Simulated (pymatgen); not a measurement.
# Two forms of FeP₃O₉ told apart by their powder lines

FeP₃O₉ is shown here in two structures: triclinic P1̄ with a = 6.943 Å, b = 7.219 Å, c = 7.324 Å, α = 83.8°, β = 84.5° and γ = 76.5°, and orthorhombic Pccn with a = 6.370 Å, b = 10.996 Å and c = 9.952 Å; both cells were computed by DFT. Both X-ray powder patterns were calculated from the crystal structure from 1° to 8° for X-rays of 0.4138 Å (kinematic theory, neutral, spherical atoms, the atoms at rest). Only the 25 strongest lines are included.

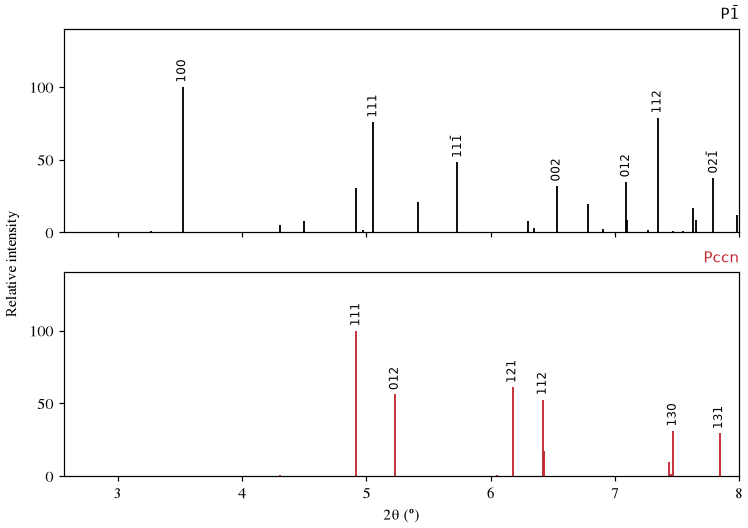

A line at 3.52° (100 %) points to P1̄: Pccn has none within 0.6° of it. The P1̄ form takes 13.6 Å³ an atom, the Pccn form 13.4 Å³. The simulation doesn't tell which of the two is stable.

Wall times of the underlying runs (pymatgen, X-ray powder pattern, FeP3O9): 2 runs, 1.4 s each, on 1 thread of Arm Neoverse V1, shared host.
